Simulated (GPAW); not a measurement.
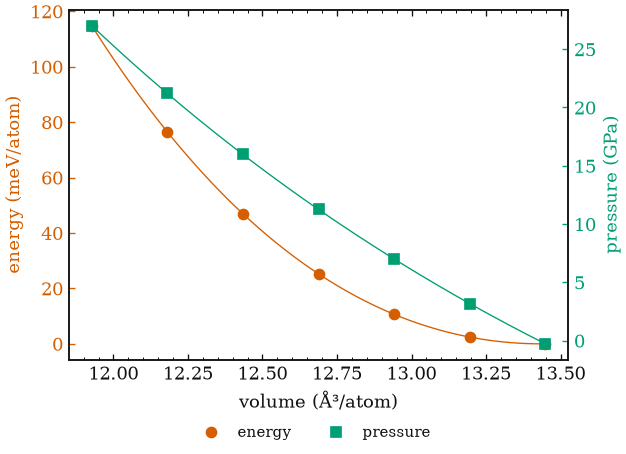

The figure shows the energy and pressure against volume for KTaO₃, space group Pm-3m (No. 221).

Starting cell:
```xyz
5
Lattice="3.9883 0.0000 0.0000 0.0000 3.9883 0.0000 0.0000 0.0000 3.9883" Properties=species:S:1:pos:R:3 pbc="T T T"
Ta    0.0000    0.0000    0.0000
K     1.9942    1.9942    1.9942
O     0.0000    0.0000    1.9942
O     0.0000    1.9942    0.0000
O     1.9942    0.0000    0.0000
```

Computed with GPAW 26.7.0: PAW DFT in plane waves, on a grid or in atomic orbitals, no spin polarisation; energies at scaled volumes of the given cell, shape and fractions fixed, counted from the fit's minimum, third-order Birch-Murnaghan fit. Level: RPBE.

k mesh 6×6×6; occupations Fermi–Dirac; smearing width 0.05 eV; potentials GPAW PAW data sets (gpaw data 1.2.1); wave cutoff 800 eV; program settings basis pw.

### How stiff is the solid, and where is its volume at rest?

A third-order Birch–Murnaghan fit gives V0 = 13.44 Å³/atom, B0 = 175 GPa and B′ = 4.4.

### What does the pressure do across the range?

It falls from 27.03 GPa at volume 11.93 Å³/atom to −0.28 GPa at 13.45 Å³/atom, and changes sign near 13.43 Å³/atom.

Keep in mind: the fit and the printed pressures don't fully agree, or the minimum lies near the end of the range.

The RPBE equation of state behind this (5 atoms in its input) took 5.9 min of wall time on one thread of Arm Neoverse V1. The host was shared, so the time is rough.
